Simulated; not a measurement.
GaAs: geometry relaxation

GaAs (R3m, 2 atoms in the cell), computed with DFT PBEsol, scalar-relativistic, plane waves, PAW, no spin polarisation.

The structure derives from an entry of the Crystallography Open Database. It belongs to a series of runs on one base structure; here: film's bulk on the substrate's plane, third vector and atoms relaxed. Figures and captions count atoms from 1; the log counts them from 0 in places.

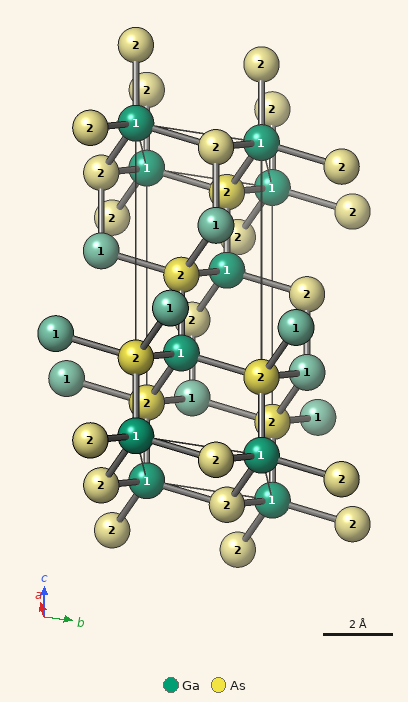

**Figure 1.** The starting structure (ball-and-stick view of the cell 3 times as large as that of the calculation, set on its symmetry axes, seen at an oblique angle; neighbours outside the cell are drawn fainter; atoms are numbered from 1 in the order of the input). An atom can appear more than once, as a periodic image.

Input file:
```yaml
crystal:
  lattice:
    - [4.0583734772, 0.0, 0.0]
    - [-2.0291867386, 3.5146545293, 0.0]
    - [0.0, 2.3431030195, 3.2114700879]
  atoms:
    - { symbol: Ga, position: [0.0, 0.0, 0.0] }
    - { symbol: As, position: [0.75, 0.5, 0.75] }
basis:
  ecutwfc: 420
kpoints:
  mp_grid: { grid: [9, 9, 11] }
hamiltonian:
  xc: pbesol
scf:
  occupations: { method: gaussian, width: 0.02 }
output:
  forces: true
  stress: true
  eigenvalues: true
relax:
  adjacent_minimum: "off"
  f_tol: 0.01
  max_steps: 50
  cell: { fix: [a, b, gamma], stress_tol: 0.1 }
```

Machine: 4 threads of AMD EPYC (Zen 5), 32 GiB of memory available, shared host.

Launched with:
```bash
dft run input.yaml --threads 4 --pin off --max-ram 10240MiB --backend cpu --events-out ev --progress --plain --runs-dir out
```

Log:
```
Warning: crystal.symmetry: narrowed to the stabiliser of the k-point mesh — unitary ops 6 → 2; excluded 4 operations that carry a point of the 9×9×11 mesh (shift [0, 0, 0]) off the mesh (the run samples exactly the mesh kpoints.mp_grid names, as under crystal.symmetry.detect: false, and its converged state has the mesh's symmetry, not the crystal's; ε∞, the Born charges and the force constants of a linear response (`dielectric:` by the response, `phonons.method: dfpt`) are averaged over those of the crystal's operations that the state keeps within a tolerance, where `mesh_tensors`, `unaveraged_element` or `gamma_mean_max_change_ev_ang2` stands beside them; a row that `dielectric.field_direction` solves alone is averaged likewise, with nothing beside; a Γ-centred mesh of equal divisions is mapped onto itself by every operation and keeps the whole group, as does a half-shifted one under kpoints.further_shifts: images)
Engine: dft, x86_64-unknown-linux-gnu
Pseudopotentials: kind: paw
Pseudopotential: Ga, paw, valence charge 13, recommended cutoff 420 eV (normal), Ga.paw
Pseudopotential: As, paw, valence charge 15, recommended cutoff 420 eV (normal), As.paw
Functional definition: PBEsol
  exchange = pbesol_x
  correlation = pbesol_c
Crystal: 2 atoms, lattice volume = 45.808 Å³
Basis set: ecut = 420 eV, 899 PW (Γ), exchange–correlation on 60×60×54 points (8 copies of the dense FFT grid, shifted against one another)
Bands: 18, of which v1, the nominal top of the filled ones, is band 14 counted from 1 (13 counted from 0)
Symmetry: 2 space group operations
k-points: 250 of 891 (time reversal used)
Non-local potential: Ga, projectors of the file, l = 0: 2, l = 1: 2, l = 2: 3, l = 3: 1
Non-local potential: As, projectors of the file, l = 0: 2, l = 1: 2, l = 2: 3, l = 3: 1
PAW form: soft (Blöchl's): semilocal exchange-correlation on the pseudo side does not see the compensation charge
PAW frozen core: Ga, regenerated for the run's functional, and the local potential with it (the file was generated under x = pbe(κ = 0.804, μ = 0.2195149727645171), c = pbe(β = 0.06672455060314922))
PAW frozen core: As, regenerated for the run's functional, and the local potential with it (the file was generated under x = pbe(κ = 0.804, μ = 0.2195149727645171), c = pbe(β = 0.06672455060314922))
PAW one-centre angular grid: Ga, 590 points (default); XC on 64 Gauss nodes
PAW one-centre angular grid: As, 590 points (default); XC on 64 Gauss nodes
Initial density: superposition of atomic densities (neutral atoms: chi_scale 0, normalization atom), corrected by the library's trained network
Initial wavefunctions: pseudopotential atomic-orbital guess
Functional: x = pbesol(κ = 0.804, μ = 0.12345679012345678), c = pbesol(β = 0.046)
SCF iter   1: F=—  HF=-8556.846593 eV  |F-HF|=—  |Δ(HF+E_count)|=         —  Δρ=3.34e-3  dr2=8.18e-3  ethr=1.77e-3  ⟨swp⟩=6.0  Hψ=21038  notcnv=0
preconditioner: auto → none  [insulator: Δε(μ)=0.298 eV  Ē_g=15.334 eV  σ=0.020 eV  W_gap=1.00  n_scr=14 (ndim 8)  ℏωp=23.3 eV  f_vac=0.093  D(μ)=0.00/eV (n_scr^D=0)  ε∞_Penn≈3.3]
SCF iter   2: F=—  HF=-8556.843556 eV  |F-HF|=—  |Δ(HF+E_count)|=   3.04e-3  Δρ=1.16e-3  dr2=5.75e-4  ethr=2.92e-5  ⟨swp⟩=2.1  Hψ=8629  notcnv=0
SCF iter   3: F=—  HF=-8556.843595 eV  |F-HF|=—  |Δ(HF+E_count)|=   3.90e-5  Δρ=4.34e-4  dr2=8.97e-5  ethr=2.05e-6  ⟨swp⟩=2.0  Hψ=7453  notcnv=0
SCF iter   4: F=—  HF=-8556.843597 eV  |F-HF|=—  |Δ(HF+E_count)|=   2.63e-6  Δρ=2.09e-4  dr2=1.24e-5  ethr=3.21e-7  ⟨swp⟩=2.0  Hψ=6750  notcnv=0
SCF iter   5: F=—  HF=-8556.843603 eV  |F-HF|=—  |Δ(HF+E_count)|=   5.35e-6  Δρ=3.74e-5  dr2=3.65e-7  ethr=4.43e-8  ⟨swp⟩=2.0  Hψ=6750  notcnv=0
SCF iter   6: F=-8556.843603 eV  HF=-8556.843603 eV  |F-HF|=1.17e-9  |Δ(HF+E_count)|=   3.50e-7  Δρ=3.71e-6  dr2=4.20e-9  ethr=3.57e-10  ⟨swp⟩=5.0  Hψ=19716  notcnv=0
SCF 1 converged in 6 iterations: F = -8556.843603 eV  dr2 = 4.20e-9
  greatest PAW one-centre occupation: 0.999 electrons in one spin orbital (limit 2), on the As atom at site 1 (counted from 0), in its partial waves of l = 2
relax step   1: F+E_penalty+E_count = -8556.84360289 eV  Δ(F+E_penalty+E_count) = +0.000e0 eV  max|allowed force component| = 2.812e-1 eV/Å  Δτ_max = 0.0000 Å  P = -0.622 GPa  Ω = 45.808 Å³  fix = [a, b, gamma]  reactions: a -1.756, b -2.634 GPa; gamma +0.507 GPa/rad  (6 SCF iters, dr2 threshold 1.00e-7 eV, accepted)
Crystal: 2 atoms, lattice volume = 46.169 Å³
Basis set: ecut = 420 eV, 911 PW (Γ), exchange–correlation on 60×60×54 points (8 copies of the dense FFT grid, shifted against one another)
Initial density: handed on by an earlier stage of this run
Initial wavefunctions: those handed on with the density
iter 1 solved again at ethr=6.85e-7 eV; its pass at ethr=3.10e-3 eV (dr2=1.92e-4 eV) is discarded
SCF iter   1: F=—  HF=-8556.849215 eV  |F-HF|=—  |Δ(HF+E_count)|=         —  Δρ=8.16e-4  dr2=2.38e-4  ethr=6.85e-7  ⟨swp⟩=2.3  Hψ=26496  notcnv=0
preconditioner: auto → none  [insulator: Δε(μ)=0.220 eV  Ē_g=15.315 eV  σ=0.020 eV  W_gap=1.00  n_scr=14 (ndim 8)  ℏωp=23.2 eV  f_vac=0.078  D(μ)=0.00/eV (n_scr^D=0)  ε∞_Penn≈3.3]
SCF iter   2: F=—  HF=-8556.849162 eV  |F-HF|=—  |Δ(HF+E_count)|=   5.26e-5  Δρ=3.21e-4  dr2=2.70e-5  ethr=6.85e-7  ⟨swp⟩=2.2  Hψ=6589  notcnv=0
SCF iter   3: F=—  HF=-8556.849165 eV  |F-HF|=—  |Δ(HF+E_count)|=   3.06e-6  Δρ=6.84e-5  dr2=1.41e-6  ethr=9.63e-8  ⟨swp⟩=3.0  Hψ=8120  notcnv=0
SCF iter   4: F=—  HF=-8556.849166 eV  |F-HF|=—  |Δ(HF+E_count)|=   5.50e-7  Δρ=2.16e-5  dr2=2.20e-7  ethr=7.14e-10  ⟨swp⟩=6.7  Hψ=22173  notcnv=0
SCF iter   5: F=-8556.849166 eV  HF=-8556.849166 eV  |F-HF|=4.04e-9  |Δ(HF+E_count)|=   6.00e-8  Δρ=6.86e-6  dr2=1.11e-8  ethr=7.14e-10  ⟨swp⟩=5.0  Hψ=20214  notcnv=0
SCF 2 converged in 5 iterations: F = -8556.849166 eV  dr2 = 1.11e-8
relax step   2: F+E_penalty+E_count = -8556.84916559 eV  Δ(F+E_penalty+E_count) = -5.563e-3 eV  max|allowed force component| = 9.132e-2 eV/Å  Δτ_max = 0.0055 Å  P = -1.215 GPa  Ω = 46.169 Å³  energy of the carried Pulay correction = -6.668e-5 eV  fix = [a, b, gamma]  reactions: a -1.740, b -2.613 GPa; gamma +0.504 GPa/rad  (5 SCF iters, dr2 threshold 2.00e-7 eV, accepted)
Crystal: 2 atoms, lattice volume = 46.279 Å³
Basis set: ecut = 420 eV, 917 PW (Γ), exchange–correlation on 60×60×54 points (8 copies of the dense FFT grid, shifted against one another)
iter 1 solved again at ethr=1.34e-7 eV; its pass at ethr=3.10e-3 eV (dr2=3.75e-5 eV) is discarded
SCF iter   1: F=—  HF=-8556.849760 eV  |F-HF|=—  |Δ(HF+E_count)|=         —  Δρ=4.30e-4  dr2=4.28e-5  ethr=1.34e-7  ⟨swp⟩=2.0  Hψ=25540  notcnv=0
preconditioner: auto → none  [insulator: Δε(μ)=0.186 eV  Ē_g=15.304 eV  σ=0.020 eV  W_gap=1.00  n_scr=14 (ndim 8)  ℏωp=23.2 eV  f_vac=0.078  D(μ)=0.00/eV (n_scr^D=0)  ε∞_Penn≈3.3]
SCF iter   2: F=—  HF=-8556.849752 eV  |F-HF|=—  |Δ(HF+E_count)|=   7.39e-6  Δρ=1.77e-4  dr2=6.18e-6  ethr=1.34e-7  ⟨swp⟩=2.3  Hψ=6516  notcnv=0
SCF iter   3: F=—  HF=-8556.849753 eV  |F-HF|=—  |Δ(HF+E_count)|=   7.58e-7  Δρ=2.82e-5  dr2=2.08e-7  ethr=2.21e-8  ⟨swp⟩=2.4  Hψ=7033  notcnv=0
SCF iter   4: F=-8556.849753 eV  HF=-8556.849753 eV  |F-HF|=6.50e-8  |Δ(HF+E_count)|=   9.56e-8  Δρ=9.50e-6  dr2=4.68e-8  ethr=7.14e-10  ⟨swp⟩=5.0  Hψ=20558  notcnv=0
SCF 3 converged in 4 iterations: F = -8556.849753 eV  dr2 = 4.68e-8
relax step   3: F+E_penalty+E_count = -8556.84975310 eV  Δ(F+E_penalty+E_count) = -5.875e-4 eV  max|allowed force component| = 3.211e-3 eV/Å  Δτ_max = 0.0036 Å  P = -1.388 GPa  Ω = 46.279 Å³  energy of the carried Pulay correction = -8.678e-5 eV  fix = [a, b, gamma]  reactions: a -1.696, b -2.547 GPa; gamma +0.492 GPa/rad  (4 SCF iters, dr2 threshold 2.00e-7 eV, accepted)
Initial wavefunctions: pseudopotential atomic-orbital guess (no wavefunctions were taken with the density)
iter 1 solved again at ethr=2.68e-7 eV; its pass at ethr=3.10e-3 eV (dr2=7.49e-5 eV) is discarded
SCF iter   1: F=—  HF=-8556.849705 eV  |F-HF|=—  |Δ(HF+E_count)|=         —  Δρ=1.87e-4  dr2=3.92e-7  ethr=2.68e-7  ⟨swp⟩=3.0  Hψ=31621  notcnv=0
preconditioner: auto → none  [insulator: Δε(μ)=0.187 eV  Ē_g=15.304 eV  σ=0.020 eV  W_gap=1.00  n_scr=14 (ndim 8)  ℏωp=23.2 eV  f_vac=0.078  D(μ)=0.00/eV (n_scr^D=0)  ε∞_Penn≈3.3]
SCF iter   2: F=—  HF=-8556.849808 eV  |F-HF|=—  |Δ(HF+E_count)|=   1.03e-4  Δρ=9.39e-5  dr2=1.13e-7  ethr=1.40e-9  ⟨swp⟩=2.0  Hψ=6750  notcnv=0
SCF iter   3: F=—  HF=-8556.849836 eV  |F-HF|=—  |Δ(HF+E_count)|=   2.82e-5  Δρ=3.49e-5  dr2=1.88e-8  ethr=4.04e-10  ⟨swp⟩=2.0  Hψ=6743  notcnv=0
SCF iter   4: F=-8556.849841 eV  HF=-8556.849841 eV  |F-HF|=2.48e-9  |Δ(HF+E_count)|=   4.52e-6  Δρ=8.78e-7  dr2=3.71e-11  ethr=1.00e-12  ⟨swp⟩=3.7  Hψ=20202  notcnv=0
SCF 4 converged in 4 iterations: F = -8556.849841 eV  dr2 = 3.71e-11
relax step   4: F+E_penalty+E_count = -8556.84984089 eV  Δ(F+E_penalty+E_count) = -8.779e-5 eV  max|allowed force component| = 3.255e-3 eV/Å  Δτ_max = 0.0000 Å  P = -1.388 GPa  Ω = 46.279 Å³  fix = [a, b, gamma]  reactions: a -1.696, b -2.547 GPa; gamma +0.492 GPa/rad  stress off target by 7.95e-2 GPa on what of the cell is left free  SCF on the basis re-selected at this cell (its energy is not comparable with the rows above)  (4 SCF iters)
```

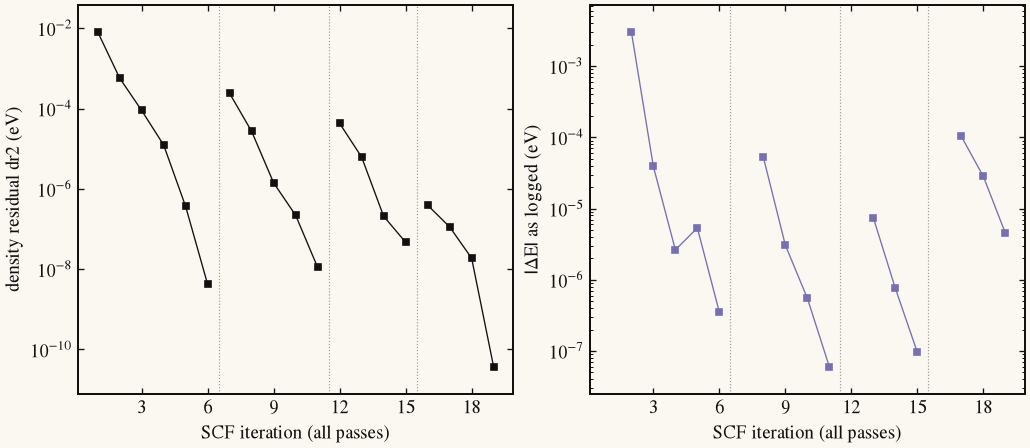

**Figure 2.** Convergence of the self-consistent field: density residual dr2 and size of the energy change against the SCF iteration. The dotted lines part the SCF passes of the relaxation: geometry steps, rejected trials and re-solves on a re-selected basis. The passes take 6, 5, 4 and 4 iterations.

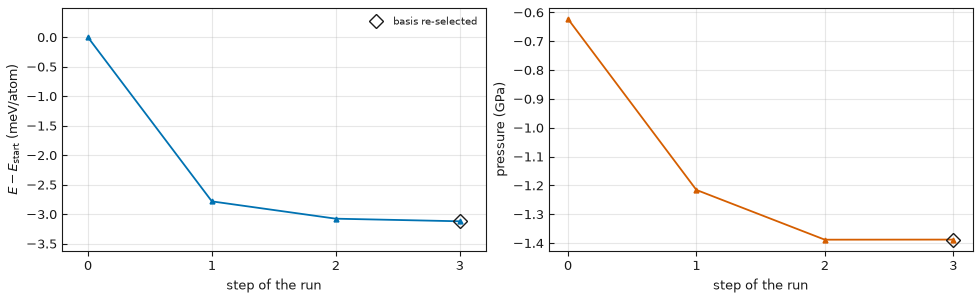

**Figure 3.** Progress of the relaxation, step by step (the first geometry is step 0 here and step 1 in the log).

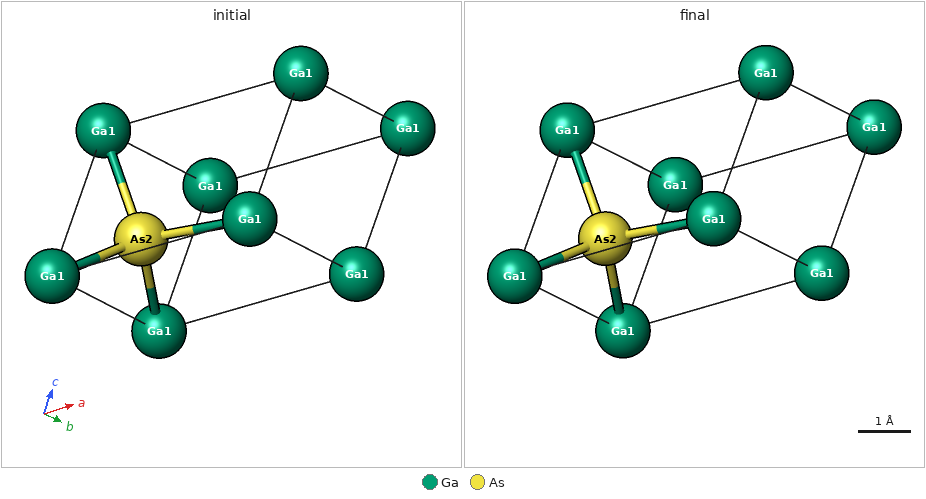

**Figure 4.** Before (left) and after (right) the relaxation, at one scale (ball-and-stick view of the reduced cell, seen at an oblique angle). The largest moves relative to the cell, 0.009 Å, are those of Ga1 and As2. By element the largest moves are Ga 0.009 Å, As 0.009 Å. The drawn cell changes as follows: a = b = c 3.975 → 4.002 Å (+0.7 %), α 61.4° → 60.9°, β 61.4° → 60.9°, γ 61.4° → 60.9°; the volume changes by +1.0 %. Distances before and after: Ga1–As2 2.409 → 2.452 Å. The space group stays R3m (No. 160). The energy falls by 3.1 meV per atom in 2 geometry steps. Largest force component: 0.28 eV/Å at the start, 0.0033 eV/Å at the end. The pressure goes from −0.62 to −1.39 GPa. A last SCF at the same geometry on a re-selected plane-wave basis shifts the energy by next to nothing (0.0 meV per atom). (Atoms are counted from 1 in the order of the input.)

```
basis re-selected at this cell: Δ(F+E_penalty+E_count) = -8.779e-5 eV, ΔP = +0.000 GPa vs the last step (what re-selecting the basis moved, of the pressure what is left beyond the Pulay correction that the steps carried, after the strain that the cell walked since its last selection, with what the two solves' SCF thresholds leave and, on support functions, any second-order correction that the steps lacked; it is no measure of the basis error at this ecutwfc). This SCF's stress stands 7.95e-2 GPa from its target on what of the cell is left free (relax.cell.stress_tol is 1.00e-1 GPa) and its largest allowed force component is 3.25e-3 eV/Å (relax.f_tol is 1.00e-2 eV/Å): within both
SCF converged after 4 iterations
Free energy (F): -8556.849841 eV
Harris-Foulkes:  -8556.849841 eV  (|F-HF|=2.48e-9)
Internal energy: -8556.849841 eV  (E = F + TS)
E sigma→0 (E₀):  -8556.849841 eV
Fermi energy:    7.902171 eV
--- Per-component energies (eV) ---
  E_band       = -323.974609
  E_kinetic    = 218.764458
  E_local      = -3953.682453  (includes V_loc(G=0)·N_el)
  E_nonlocal   = -242.293947
  E_hartree    = 1985.466639
  E_xc         = -146.903200
  E_vxc        = -136.983726  (∫ρ·V_xc dr)
  E_paw        = -3742.803907  (= ΣΔE_a)
  E_vpaw       = -180.711977  (= ΣTr[D̂ρ^β])
  E_aug_tail   = -0.000112  (compensation charges beyond the density's cutoff)
  E_ewald      = -2677.226726
  E_core_change = 1.829407  (= ΣΔE_core)
  E_smearing   = -0.000000  (= −TS)
  E_closure    = -0.000000  (closes the sum)
  Σ components = -8556.849841   (vs F -8556.849841, Δ=0.00e0)
--- Forces (eV/Å), atoms counted from 1 ---
  atom   1  Ga     0.00000000    -0.00002153    -0.00325391
  atom   2  As     0.00000000     0.00002152     0.00325531
  max |Σ_I F_I| component: 1.40e-6 eV/Å
--- Stress (GPa, compression-positive) ---
       -2.119402      -0.000000       0.000000
       -0.000000      -2.123027       0.000069
        0.000000       0.000069       0.079527
  P = ⅓ Tr σ = -1.3876 GPa (-13.876 kbar)
--- Band table (eV; the first three rows and the last of 250) ---
  k-point 0: bands = ["-27.4174", "-27.4173", "-27.4144", "-27.4068", "-27.4068", "-7.0155", "-7.0150", "-7.0150", "-6.9416", "-6.9416", "-4.8544", "7.6786", "7.6787", "7.8086", "7.9958", "11.3482", "11.3486", "11.5873"]
  k-point 1: bands = ["-27.4174", "-27.4173", "-27.4144", "-27.4068", "-27.4067", "-7.0228", "-7.0131", "-7.0131", "-6.9418", "-6.9417", "-4.7566", "6.4182", "7.5415", "7.5416", "8.9214", "11.5512", "11.5516", "11.7196"]
  k-point 2: bands = ["-27.4172", "-27.4171", "-27.4144", "-27.4067", "-27.4066", "-7.0413", "-7.0082", "-7.0082", "-6.9418", "-6.9418", "-4.4731", "4.8392", "7.2332", "7.2335", "9.0749", "11.9744", "11.9748", "12.5563"]
  k-point 249: bands = ["-27.4170", "-27.4162", "-27.4136", "-27.4068", "-27.4062", "-7.1071", "-6.9867", "-6.9746", "-6.9514", "-6.9378", "-2.4423", "1.2306", "4.1613", "4.7211", "11.7555", "12.2004", "12.8771", "14.5804"]
--- Relaxed structure (3 steps of the walk, 3 accepted, 1 SCFs on fresh bases) ---
  F+E_penalty+E_count = -8556.84984089 eV   max|allowed force component| = 3.255e-3 eV/Å   (the final SCF, on the basis selected at the relaxed cell)
  cell:  # Å, volume = 46.2790 Å³
    - [4.0583734771998925, -1.9188212305382817e-16, -9.958294320966014e-28]
    - [-2.0291867385999462, 3.51465452843905, 7.7798075185522e-5]
    - [-1.107831953978046e-16, 2.343174105910165, 3.2445628766564663]
  atoms:
    - { symbol: Ga, position: [0.0009444199077714596, 0.0018888398155429192, -0.0028258842068481756] }
    - { symbol: As, position: [0.7490555800922285, 0.4981111601844572, 0.7528258842068483] }
```

Trajectory as extended XYZ (Å, eV, eV/Å), 4 frames, from step=1 to step=4:
```
2
Lattice="4.0584 0.0000 0.0000 -2.0292 3.5147 0.0000 0.0000 2.3431 3.2115" Properties=species:S:1:pos:R:3:forces:R:3 step=1 energy=-8556.84360 pressure_GPa=-0.62
Ga    0.0000    0.0000    0.0000    0.0000   0.0004  -0.2812
As    2.0292    3.5147    2.4086    0.0000  -0.0004   0.2812
2
Lattice="4.0584 0.0000 0.0000 -2.0292 3.5147 0.0001 0.0000 2.3432 3.2369" Properties=species:S:1:pos:R:3:forces:R:3 step=2 energy=-8556.84917 pressure_GPa=-1.22
Ga    0.0000    0.0000   -0.0055    0.0000   0.0002  -0.0913
As    2.0292    3.5147    2.4332    0.0000  -0.0002   0.0913
2
Lattice="4.0584 0.0000 0.0000 -2.0292 3.5147 0.0001 0.0000 2.3432 3.2446" Properties=species:S:1:pos:R:3:forces:R:3 step=3 energy=-8556.84975 pressure_GPa=-1.39
Ga    0.0000    0.0000   -0.0092    0.0000   0.0000  -0.0032
As    2.0292    3.5147    2.4426    0.0000   0.0000   0.0032
2
Lattice="4.0584 0.0000 0.0000 -2.0292 3.5147 0.0001 0.0000 2.3432 3.2446" Properties=species:S:1:pos:R:3:forces:R:3 step=4 energy=-8556.84984 pressure_GPa=-1.39
Ga    0.0000    0.0000   -0.0092    0.0000   0.0000  -0.0033
As    2.0292    3.5147    2.4426    0.0000   0.0000   0.0033
```

Key numbers:

```csv
quantity,value
outcome,converged
space group (tolerance 0.01 Å),R3m (160)
electrons treated,28
free energy,−8556.8498 eV
Fermi energy,7.902 eV
gap on the k-point mesh,0.19 eV
pressure,−1.39 GPa
final volume,46.28 Å³
largest force (length of the vector) at the end,0.003 eV/Å
final cell,"a = 4.058 Å, b = 4.058 Å, c = 4.002 Å, α = 59.53°, β = 90.00°, γ = 120.00°"
wall time,6.2 s (CPU time 23 s)
peak memory,0.64 GiB
```

Notes:

The program warns: the k-point mesh lowers the symmetry that the run can use.
